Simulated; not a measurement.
# C vacancy in MgB₂C₂: how the atoms around it move

A C vacancy in MgB₂C₂, a crystal with space group Pnnm: charge state +2, in a supercell of 79 atoms. The atoms were relaxed with PBEsol.

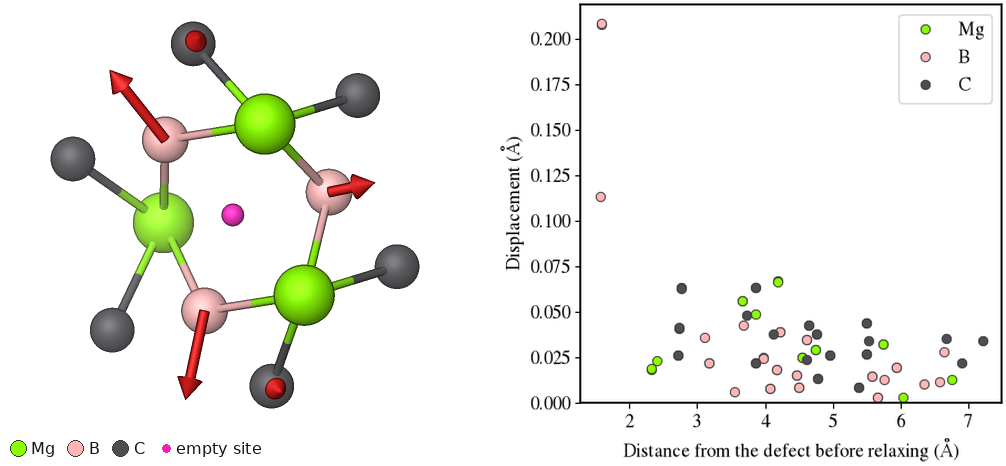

Left: the surroundings of the defect before relaxing, with arrows 7 times as long as the displacements. Right: how far each atom moves.

The nearest neighbours of the empty site are three B. Their distance from it grows from 1.58 to 1.75 Å on average. The largest displacement is 0.21 Å; beyond 4.3 Å, half the shortest distance between a defect and its periodic image, no atom moves by more than 0.05 Å.

Run time: 32 s on 4 threads of Arm Neoverse V2, shared host (relaxation of atoms, PBEsol, Mg16B32C31, 79 atoms, charge +2, k-mesh 1×1×1, cutoff 420 eV).
